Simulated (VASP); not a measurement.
# A VASP study of FeAs (Westerveldite) (LDA + U): structure first, properties next, part 3 of 9

How well does LDA + U reproduce what experiment finds for FeAs (Westerveldite)? The cell is relaxed first, and properties follow on it. The start is a cell from a database of measured crystal structures.

VASP 6.6.1; LDA, DFT+U (Fe d 5 eV), spin-polarised from a ferromagnetic start; plane waves and PAW (Fe, As).

Still holding for the runs below: The magnetic state follows from one typed start and may not be the lowest. Experiment finds antiferromagnetic order in this phase (below 69.6 K, arxiv:1012.5311), so this ferromagnetic run describes another state. The k-mesh is coarse for a metal.

So far. Step 2 (Relaxing cell and atoms (LDA + U)): It ends with a largest force of 0.010 eV/Å and a pressure of -0.01 GPa. The volume lies +11.0 % from that of the database's start. The relaxed cell has a, b, c = 5.704, 3.545, 6.071 Å (conventional setting).

The database entry behind the starting cell differs from later determinations by our own check (old inner coordinates), so it need not match the best structure at ambient conditions.

## 3. Second relaxation

The basis stayed that of the start cell while the cell moved. A rerun from the cell reached resets it; the error of the finite cutoff stays. The mesh changes with the cell too.

Input file INCAR:

```
SYSTEM = FeAs
PREC = Accurate
ENCUT = 400
EDIFF = 1E-06
NELM = 100
ISMEAR = 0
SIGMA = 0.05
LREAL = .FALSE.
ALGO = Normal
GGA = CA
NBANDS = 45
ISPIN = 2
MAGMOM = 3 3 3 3 0 0 0 0
LDAU = .TRUE.
LDAUTYPE = 2
LDAUL = 2 -1
LDAUU = 5 0
LDAUJ = 0 0
LDAUPRINT = 1
LASPH = .TRUE.
LMAXMIX = 4
LORBIT = 11
LWAVE = .FALSE.
LCHARG = .FALSE.
KPAR = 4
IBRION = 2
NSW = 60
ISIF = 3
EDIFFG = -0.01
```

Input file POSCAR:

```
FeAs
1.0
    5.7039906252      0.0000000000      0.0000000000
    0.0000000000      3.5451812960      0.0000000000
    0.0000000000      0.0000000000      6.0709272547
Fe As
4 4
Direct
    0.9889275962      0.7500000000      0.1940583399
    0.0110724038      0.2500000000      0.8059416601
    0.5110724038      0.2500000000      0.6940583399
    0.4889275962      0.7500000000      0.3059416601
    0.8067650121      0.7500000000      0.5825529353
    0.1932349879      0.2500000000      0.4174470647
    0.6932349879      0.2500000000      0.0825529353
    0.3067650121      0.7500000000      0.9174470647
```

Input file KPOINTS:

```
Automatic mesh
0
Gamma
4 6 4
0 0 0
```

Potentials, in the order of the species: Fe and As (LDA family, release 64).

On the command line:

```bash
> mpirun -np 4 vasp_std
```

The log of the run:

```text
[... set-up lines as in an earlier step ...]
 entering main loop
       N       E                     dE             d eps       ncg     rms          rms(c)
DAV:   1     0.366284614551E+03    0.36628E+03   -0.17577E+04  6480   0.101E+03
DAV:   2    -0.985119669563E+01   -0.37614E+03   -0.35262E+03  6515   0.270E+02
DAV:   3    -0.458602564216E+02   -0.36009E+02   -0.33518E+02  7563   0.101E+02
DAV:   4    -0.472023667701E+02   -0.13421E+01   -0.13258E+01  8230   0.187E+01
DAV:   5    -0.472318666180E+02   -0.29500E-01   -0.29478E-01  7822   0.244E+00    0.276E+01
DAV:   6    -0.475524997367E+02   -0.32063E+00   -0.52446E+01  8068   0.106E+02    0.332E+01
DAV:   7    -0.429603982448E+02    0.45921E+01   -0.17210E+01  7822   0.613E+01    0.100E+01
DAV:   8    -0.434483544131E+02   -0.48796E+00   -0.18752E+00  8945   0.723E+00    0.613E+00
DAV:   9    -0.436824310222E+02   -0.23408E+00   -0.16895E+00 10147   0.840E+00    0.283E+00
DAV:  10    -0.438519364175E+02   -0.16951E+00   -0.34399E-01  9121   0.319E+00    0.234E+00
DAV:  11    -0.441003840506E+02   -0.24845E+00   -0.62224E-01  9748   0.498E+00    0.154E+00
DAV:  12    -0.442369932515E+02   -0.13661E+00   -0.31714E-01  9432   0.364E+00    0.759E-01
DAV:  13    -0.442571868983E+02   -0.20194E-01   -0.39582E-02  8127   0.187E+00    0.338E-01
DAV:  14    -0.442576764570E+02   -0.48956E-03   -0.94159E-03  7704   0.862E-01    0.197E-01
DAV:  15    -0.442595666796E+02   -0.18902E-02   -0.28613E-03  9582   0.393E-01    0.102E-01
DAV:  16    -0.442599888579E+02   -0.42218E-03   -0.66904E-04  9535   0.207E-01    0.570E-02
DAV:  17    -0.442601230683E+02   -0.13421E-03   -0.22568E-04  9337   0.116E-01    0.380E-02
DAV:  18    -0.442602324765E+02   -0.10941E-03   -0.29457E-04  9743   0.129E-01    0.270E-02
DAV:  19    -0.442602922425E+02   -0.59766E-04   -0.14416E-04 10109   0.904E-02    0.155E-02
DAV:  20    -0.442603148058E+02   -0.22563E-04   -0.97108E-05  9682   0.697E-02    0.933E-03
DAV:  21    -0.442603188549E+02   -0.40491E-05   -0.21520E-05  7969   0.304E-02    0.378E-03
DAV:  22    -0.442603195308E+02   -0.67592E-06   -0.27683E-06  4500   0.105E-02
   1 F= -.44260320E+02 E0= -.44258635E+02  d E =-.442603E+02  mag=    11.7835
 curvature:   0.00 expect dE= 0.000E+00 dE for cont linesearch  0.000E+00
 trial: gam= 0.00000 g(F)=  0.882E-04 g(S)=  0.501E-03 ort = 0.000E+00 (trialstep = 0.100E+01)
 search vector abs. value=  0.590E-03
 bond charge predicted
       N       E                     dE             d eps       ncg     rms          rms(c)
DAV:   1    -0.442618080219E+02   -0.14892E-02   -0.37301E-02  8243   0.153E+00    0.279E-01
DAV:   2    -0.442611986374E+02    0.60938E-03   -0.53950E-03  7996   0.113E+00    0.297E-01
DAV:   3    -0.442608455683E+02    0.35307E-03   -0.71599E-04  7823   0.474E-01    0.848E-02
DAV:   4    -0.442607779033E+02    0.67665E-04   -0.26720E-04  9814   0.135E-01    0.484E-02
DAV:   5    -0.442607420136E+02    0.35890E-04   -0.79863E-05  8956   0.103E-01    0.147E-02
DAV:   6    -0.442607409673E+02    0.10463E-05   -0.77817E-06  8008   0.199E-02    0.741E-03
DAV:   7    -0.442607409488E+02    0.18510E-07   -0.19294E-06  4296   0.103E-02
   2 F= -.44260741E+02 E0= -.44259096E+02  d E =-.421418E-03  mag=    11.7889
[...]
3 F= -.44260830E+02 E0= -.44259206E+02  d E =-.510526E-03  mag=    11.7923
[...]
4 F= -.44261011E+02 E0= -.44259356E+02  d E =-.181274E-03  mag=    11.7867
[...]
5 F= -.44261011E+02 E0= -.44259357E+02  d E =-.181336E-03  mag=    11.7870
[...]
6 F= -.44261009E+02 E0= -.44259358E+02  d E =-.179364E-03  mag=    11.7874
 curvature:  -0.84 expect dE=-0.617E-04 dE for cont linesearch -0.219E-07
 trial: gam= 0.18286 g(F)=  0.550E-04 g(S)=  0.181E-04 ort =-0.389E-05 (trialstep = 0.111E+01)
 search vector abs. value=  0.913E-04
 bond charge predicted
       N       E                     dE             d eps       ncg     rms          rms(c)
DAV:   1    -0.442610272693E+02   -0.17532E-04   -0.61645E-03  6760   0.309E-01    0.546E-02
DAV:   2    -0.442610619743E+02   -0.34705E-04   -0.17921E-04  8380   0.810E-02    0.279E-02
DAV:   3    -0.442610667984E+02   -0.48241E-05   -0.73293E-06  8022   0.224E-02    0.993E-03
DAV:   4    -0.442610660137E+02    0.78474E-06   -0.95023E-07  3988   0.105E-02
   7 F= -.44261066E+02 E0= -.44259421E+02  d E =-.565930E-04  mag=    11.7875
 trial-energy change:   -0.000057  1 .order   -0.000064   -0.000081   -0.000047
 step:   2.6829(harm=  2.6829)  dis= 0.00213  next Energy=   -44.261107 (dE=-0.972E-04)
 reached required accuracy - stopping structural energy minimisation
```

Run time: 95 s. Hardware: 4 MPI ranks of Intel Xeon 6975P-C (Granite Rapids), shared host; peak memory 1.2 GiB.

From OUTCAR (step 3):

```text
  LATTYP: Found a simple orthorhombic cell.
 ALAT       =     3.5451812960
 B/A-ratio  =     1.6089418704
 C/A-ratio  =     1.7124447942

 Found     36 irreducible k-points:

   dimension x,y,z NGX =    40 NGY =   24 NGZ =   40
   dimension x,y,z NGXF=    80 NGYF=   48 NGZF=   80

   ENCUT  =  400.0 eV  29.40 Ry    5.42 a.u.   9.30  5.78  9.90*2*pi/ulx,y,z

   NELECT =      52.0000    total number of electrons

atom =   1  type =  1  l = 2

 onsite density matrix

spin component  1

  0.9313  0.0015 -0.0000  0.0000 -0.0000
  0.0015  0.9398 -0.0000 -0.0000  0.0000
 -0.0000 -0.0000  0.9448  0.0102 -0.0063
  0.0000 -0.0000  0.0102  0.9349  0.0075
 -0.0000  0.0000 -0.0063  0.0075  0.9507

spin component  2

  0.5514 -0.2714  0.0000  0.0000 -0.0000
 -0.2714  0.6254  0.0000 -0.0000 -0.0000
  0.0000  0.0000  0.1242 -0.0704 -0.0322
  0.0000 -0.0000 -0.0704  0.1752 -0.0010
 -0.0000 -0.0000 -0.0322 -0.0010  0.1267

 occupancies and eigenvectors

  o =  0.0631  v =  0.0000  0.0000  0.0000  0.0000  0.0000 -0.0000 -0.0000  0.7747  0.4898  0.3999      0.0000  0.0000  0.0000  0.0000  0.0000  0.0000  0.0000  0.0000  0.0000  0.0000
  o =  0.1352  v =  0.0000  0.0000  0.0000  0.0000  0.0000  0.0000  0.0000 -0.2261 -0.3760  0.8986      0.0000  0.0000  0.0000  0.0000  0.0000  0.0000  0.0000  0.0000  0.0000  0.0000
  o =  0.2279  v =  0.0000  0.0000  0.0000  0.0000  0.0000 -0.0000 -0.0000  0.5905 -0.7866 -0.1806      0.0000  0.0000  0.0000  0.0000  0.0000  0.0000  0.0000  0.0000  0.0000  0.0000
  o =  0.3145  v =  0.0000  0.0000  0.0000  0.0000  0.0000  0.7533  0.6576  0.0000  0.0000  0.0000      0.0000  0.0000  0.0000  0.0000  0.0000  0.0000  0.0000  0.0000  0.0000  0.0000
  o =  0.8623  v =  0.0000  0.0000  0.0000  0.0000  0.0000 -0.6576  0.7533 -0.0000  0.0000  0.0000      0.0000  0.0000  0.0000  0.0000  0.0000  0.0000  0.0000  0.0000  0.0000  0.0000
  o =  0.9248  v = -0.0000  0.0000 -0.5127  0.7829 -0.3524  0.0000  0.0000  0.0000  0.0000  0.0000      0.0000  0.0000  0.0000  0.0000  0.0000  0.0000  0.0000  0.0000  0.0000  0.0000
  o =  0.9310  v =  0.9856 -0.1689 -0.0000  0.0000 -0.0000  0.0000  0.0000  0.0000  0.0000  0.0000      0.0000  0.0000  0.0000  0.0000  0.0000  0.0000  0.0000  0.0000  0.0000  0.0000
  o =  0.9401  v = -0.1689 -0.9856 -0.0000 -0.0000  0.0000  0.0000  0.0000  0.0000  0.0000  0.0000      0.0000  0.0000  0.0000  0.0000  0.0000  0.0000  0.0000  0.0000  0.0000  0.0000
  o =  0.9508  v = -0.0000 -0.0000  0.7301  0.6135  0.3008  0.0000  0.0000  0.0000  0.0000  0.0000      0.0000  0.0000  0.0000  0.0000  0.0000  0.0000  0.0000  0.0000  0.0000  0.0000
  o =  0.9548  v =  0.0000  0.0000 -0.4517  0.1031  0.8862  0.0000  0.0000  0.0000  0.0000  0.0000      0.0000  0.0000  0.0000  0.0000  0.0000  0.0000  0.0000  0.0000  0.0000  0.0000

atom =   2  type =  1  l = 2

 onsite density matrix

spin component  1

  0.9313  0.0015 -0.0000  0.0000  0.0000
  0.0015  0.9398 -0.0000 -0.0000  0.0000
 -0.0000 -0.0000  0.9448  0.0102 -0.0063
  0.0000 -0.0000  0.0102  0.9349  0.0075
  0.0000  0.0000 -0.0063  0.0075  0.9507

spin component  2

  0.5514 -0.2714  0.0000 -0.0000 -0.0000
 -0.2714  0.6254  0.0000 -0.0000  0.0000
  0.0000  0.0000  0.1242 -0.0704 -0.0322
 -0.0000 -0.0000 -0.0704  0.1752 -0.0010
 -0.0000  0.0000 -0.0322 -0.0010  0.1267

 occupancies and eigenvectors

  o =  0.0631  v =  0.0000  0.0000  0.0000  0.0000  0.0000  0.0000  0.0000  0.7747  0.4898  0.3999      0.0000  0.0000  0.0000  0.0000  0.0000  0.0000  0.0000  0.0000  0.0000  0.0000
  o =  0.1352  v =  0.0000  0.0000  0.0000  0.0000  0.0000  0.0000 -0.0000 -0.2261 -0.3760  0.8986      0.0000  0.0000  0.0000  0.0000  0.0000  0.0000  0.0000  0.0000  0.0000  0.0000
  o =  0.2279  v =  0.0000  0.0000  0.0000  0.0000  0.0000  0.0000  0.0000  0.5905 -0.7866 -0.1806      0.0000  0.0000  0.0000  0.0000  0.0000  0.0000  0.0000  0.0000  0.0000  0.0000
  o =  0.3145  v =  0.0000  0.0000  0.0000  0.0000  0.0000 -0.7533 -0.6576  0.0000 -0.0000 -0.0000      0.0000  0.0000  0.0000  0.0000  0.0000  0.0000  0.0000  0.0000  0.0000  0.0000
  o =  0.8623  v =  0.0000  0.0000  0.0000  0.0000  0.0000  0.6576 -0.7533  0.0000 -0.0000 -0.0000      0.0000  0.0000  0.0000  0.0000  0.0000  0.0000  0.0000  0.0000  0.0000  0.0000
  o =  0.9248  v = -0.0000  0.0000 -0.5127  0.7829 -0.3524  0.0000  0.0000  0.0000  0.0000  0.0000      0.0000  0.0000  0.0000  0.0000  0.0000  0.0000  0.0000  0.0000  0.0000  0.0000
  o =  0.9310  v =  0.9856 -0.1689 -0.0000  0.0000 -0.0000  0.0000  0.0000  0.0000  0.0000  0.0000      0.0000  0.0000  0.0000  0.0000  0.0000  0.0000  0.0000  0.0000  0.0000  0.0000
  o =  0.9401  v = -0.1689 -0.9856 -0.0000 -0.0000  0.0000  0.0000  0.0000  0.0000  0.0000  0.0000      0.0000  0.0000  0.0000  0.0000  0.0000  0.0000  0.0000  0.0000  0.0000  0.0000
  o =  0.9508  v = -0.0000 -0.0000  0.7301  0.6135  0.3008  0.0000  0.0000  0.0000  0.0000  0.0000      0.0000  0.0000  0.0000  0.0000  0.0000  0.0000  0.0000  0.0000  0.0000  0.0000
  o =  0.9548  v =  0.0000  0.0000 -0.4517  0.1031  0.8862  0.0000  0.0000  0.0000  0.0000  0.0000      0.0000  0.0000  0.0000  0.0000  0.0000  0.0000  0.0000  0.0000  0.0000  0.0000

atom =   3  type =  1  l = 2

 onsite density matrix

spin component  1

  0.9313 -0.0015  0.0000 -0.0000 -0.0000
 -0.0015  0.9398  0.0000  0.0000 -0.0000
  0.0000  0.0000  0.9448 -0.0102 -0.0063
[...]
o =  0.2279  v =  0.0000  0.0000  0.0000  0.0000  0.0000  0.0000  0.0000  0.5905  0.7866 -0.1806      0.0000  0.0000  0.0000  0.0000  0.0000  0.0000  0.0000  0.0000  0.0000  0.0000
  o =  0.3145  v =  0.0000  0.0000  0.0000  0.0000  0.0000 -0.7533  0.6576 -0.0000 -0.0000  0.0000      0.0000  0.0000  0.0000  0.0000  0.0000  0.0000  0.0000  0.0000  0.0000  0.0000
  o =  0.8623  v =  0.0000  0.0000  0.0000  0.0000  0.0000 -0.6576 -0.7533  0.0000  0.0000 -0.0000      0.0000  0.0000  0.0000  0.0000  0.0000  0.0000  0.0000  0.0000  0.0000  0.0000
  o =  0.9248  v = -0.0000 -0.0000  0.5127  0.7829  0.3524  0.0000  0.0000  0.0000  0.0000  0.0000      0.0000  0.0000  0.0000  0.0000  0.0000  0.0000  0.0000  0.0000  0.0000  0.0000
  o =  0.9310  v =  0.9856  0.1689  0.0000  0.0000  0.0000  0.0000  0.0000  0.0000  0.0000  0.0000      0.0000  0.0000  0.0000  0.0000  0.0000  0.0000  0.0000  0.0000  0.0000  0.0000
  o =  0.9401  v =  0.1689 -0.9856  0.0000  0.0000 -0.0000  0.0000  0.0000  0.0000  0.0000  0.0000      0.0000  0.0000  0.0000  0.0000  0.0000  0.0000  0.0000  0.0000  0.0000  0.0000
  o =  0.9508  v =  0.0000 -0.0000  0.7301 -0.6135  0.3008  0.0000  0.0000  0.0000  0.0000  0.0000      0.0000  0.0000  0.0000  0.0000  0.0000  0.0000  0.0000  0.0000  0.0000  0.0000
  o =  0.9548  v = -0.0000 -0.0000 -0.4517 -0.1031  0.8862  0.0000  0.0000  0.0000  0.0000  0.0000      0.0000  0.0000  0.0000  0.0000  0.0000  0.0000  0.0000  0.0000  0.0000  0.0000

 E-fermi :   6.4788

 spin component 1
 k-point     1 :       0.0000    0.0000    0.0000
  band No.  band energies     occupation
    ...
     26       2.7611      1.00000
     27       2.9217      1.00000
     28       3.6430      1.00000
     29       4.3613      1.00000
     30       5.3149      1.00000
     31       7.8846      0.00000
     32       7.8944      0.00000
     33       8.0360      0.00000
     34       8.2869      0.00000
     35       8.4141      0.00000
    ...

 k-point     2 :       0.2500    0.0000    0.0000
  band No.  band energies     occupation
    ...
     26       2.4246      1.00000
     27       2.8928      1.00000
     28       4.8765      1.00000
     29       4.9021      1.00000
     30       6.4428      0.84594
     31       6.6254      0.00002
     32       7.4551      0.00000
     33       7.8901      0.00000
     34       7.9906      0.00000
     35       8.3950      0.00000
    ...

 k-point     3 :       0.5000    0.0000    0.0000
  band No.  band energies     occupation
    ...
     26       2.3849      1.00000
     27       4.3518      1.00000
     28       4.3518      1.00000
     29       6.1269      1.00000
     30       6.1269      1.00000
     31       6.5851      0.00132
     32       6.5851      0.00132
     33       8.0079      0.00000
     34       8.0079      0.00000
     35       8.1877      0.00000
    ...

 k-point     4 :       0.0000    0.1667    0.0000
  band No.  band energies     occupation
    ...
     28       3.4200      1.00000
     29       4.5998      1.00000
     30       5.2661      1.00000
     31       5.7991      1.00000
     32       6.1452      1.00000
     33       6.9345      0.00000
     34       8.2996      0.00000
     35       8.3224      0.00000
     36       8.8479      0.00000
     37      10.1715      0.00000
    ...

  Total       -0.0209814     -0.0428586     -0.0065102     -0.0000000      0.0000000      0.0000000
  in kB       -0.2733840     -0.5584413     -0.0848273     -0.0000000      0.0000000      0.0000000
  external PRESSURE =      -0.3055508 kB  Pullay stress =       0.0000000 kB

  energy-cutoff  :      400.00
  volume of cell :      122.96
      direct lattice vectors                 reciprocal lattice vectors
     5.714398898  0.000000000  0.000000000     0.174996534  0.000000000  0.000000000
    -0.000000000  3.553909818  0.000000000    -0.000000000  0.281380241  0.000000000
     0.000000000  0.000000000  6.054720493     0.000000000  0.000000000  0.165160390

 POSITION                                       TOTAL-FORCE (eV/Angst)
 -----------------------------------------------------------------------------------
      5.65176      2.66543      1.17615        -0.000964     -0.000000      0.004941
      0.06264      0.88848      4.87857         0.000964      0.000000     -0.004941
      2.91984      0.88848      4.20351         0.000964      0.000000      0.004941
      2.79456      2.66543      1.85121        -0.000964     -0.000000     -0.004941
      4.60674      2.66543      3.52888        -0.004068     -0.000000      0.008004
      1.10766      0.88848      2.52584         0.004068      0.000000     -0.008004
      3.96485      0.88848      0.50152         0.004068      0.000000      0.008004
      1.74954      2.66543      5.55320        -0.004068     -0.000000     -0.008004
 -----------------------------------------------------------------------------------
    total drift:                               -0.000000     -0.000000      0.000000

  FREE ENERGIE OF THE ION-ELECTRON SYSTEM (eV)
  ---------------------------------------------------
  free  energy   TOTEN  =       -44.2610660137 eV

  energy  without entropy=      -44.2577750635  energy(sigma->0) =      -44.25942054

 total charge
# of ion       s       p       d       tot
------------------------------------------
    1        0.385   0.452   6.278   7.115
    2        0.385   0.452   6.278   7.115
    3        0.385   0.452   6.278   7.115
    4        0.385   0.452   6.278   7.115
    5        1.256   1.516   0.056   2.828
    6        1.256   1.516   0.056   2.828
    7        1.256   1.516   0.056   2.828
    8        1.256   1.516   0.056   2.828
--------------------------------------------------
tot          6.564   7.875  25.334  39.772

 magnetization (x)
# of ion       s       p       d       tot
------------------------------------------
    1        0.025   0.015   3.095   3.135
    2        0.025   0.015   3.095   3.135
    3        0.025   0.015   3.095   3.135
    4        0.025   0.015   3.095   3.135
    5        0.026  -0.138   0.001  -0.111
    6        0.026  -0.138   0.001  -0.111
    7        0.026  -0.138   0.001  -0.111
    8        0.026  -0.138   0.001  -0.111
--------------------------------------------------
tot          0.204  -0.493  12.383  12.094

[... 4 parts as in an earlier step ...]

[... 11 further parts left out ...]
```

CONTCAR:

```
FeAs
   1.00000000000000
     5.7143988983943714    0.0000000000000000    0.0000000000000000
    -0.0000000000000000    3.5539098179216388    0.0000000000000000
     0.0000000000000000    0.0000000000000000    6.0547204934116001
  Fe              As
     4     4
Direct
     0.9890380727878021    0.7500000000000000    0.1942537984769472
     0.0109619272121979    0.2500000000000000    0.8057462015230529
     0.5109619272121979    0.2500000000000000    0.6942537984769471
     0.4890380727878021    0.7500000000000000    0.3057462015230528
     0.8061641612640795    0.7500000000000000    0.5828308463533997
     0.1938358387359203    0.2500000000000000    0.4171691536466003
     0.6938358387359205    0.2500000000000000    0.0828308463533997
     0.3061641612640797    0.7500000000000000    0.9171691536466003
```

The steps of the relaxation:

```tsv
step	energy less that of the first step (eV)	largest force (eV/Å)	pressure (GPa)	volume (Å³)
1	0.0000	0.0207	0.11	122.76
2	-0.0004	0.0170	-0.03	122.95
3	-0.0005	0.0160	-0.16	123.09
4	-0.0007	0.0149	0.03	122.93
5	-0.0007	0.0151	0.03	122.94
6	-0.0007	0.0150	0.02	122.95
7	-0.0007	0.0090	-0.03	122.96
```

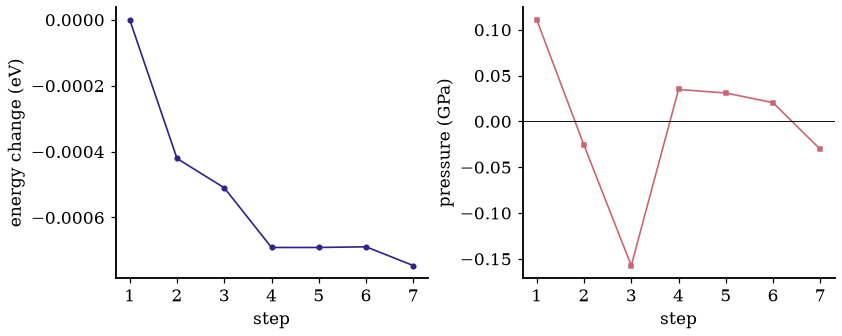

Energy and pressure along the relaxation.

```tsv
conventional cell, symmetrised	before	after	change
a (Å)	5.704	5.714	+0.2 %
b (Å)	3.545	3.554	+0.2 %
c (Å)	6.071	6.055	-0.3 %
volume (Å³/atom)	15.35	15.37	+0.2 %
```

Final coordinates:

```cif
data_structure
_symmetry_space_group_name_H-M 'P 1'
_symmetry_Int_Tables_number 1
_cell_length_a 5.7144
_cell_length_b 3.5539
_cell_length_c 6.0547
_cell_angle_alpha 90.000
_cell_angle_beta 90.000
_cell_angle_gamma 90.000
_cell_volume 122.96
loop_
_atom_site_label
_atom_site_type_symbol
_atom_site_fract_x
_atom_site_fract_y
_atom_site_fract_z
_atom_site_occupancy
Fe1 Fe 0.98904 0.75000 0.19425 1
Fe2 Fe 0.01096 0.25000 0.80575 1
Fe3 Fe 0.51096 0.25000 0.69425 1
Fe4 Fe 0.48904 0.75000 0.30575 1
As5 As 0.80616 0.75000 0.58283 1
As6 As 0.19384 0.25000 0.41717 1
As7 As 0.69384 0.25000 0.08283 1
As8 As 0.30616 0.75000 0.91717 1
```

This step gave:

```
free energy (TOTEN)                               : -44.26 eV
energy at zero smearing                           : -44.26 eV
Fermi energy                                      : 6.479 eV
pressure                                          : -0.03056 GPa
moment of the cell, from the last line of the log : 11.79 μB
SCF cycles over all ionic steps                   : 53
```

It ends with a largest force of 0.009 eV/Å and a pressure of -0.03 GPa.

(Part 3 of 9 ends here.)

[Lines on the potential files, build, host, timing and source positions are cut from VASP's logs without a mark.]

[Logs are printed without paths, hosts, clocks, repeated set-up lines and the standing remarks that a program may print on its own settings, such as how far it seeks lower states.]

[Hosts, paths, dates, database ids (printed as entryN), source tags and the programs' standing remarks are cut or masked in the printed files.]

[A measured line is paired with the nearest computed mode of its activity, which favours agreement.]

[In band tables of VASP the shares of atoms and orbitals are scaled to a sum of 1 inside the atoms' spheres.]
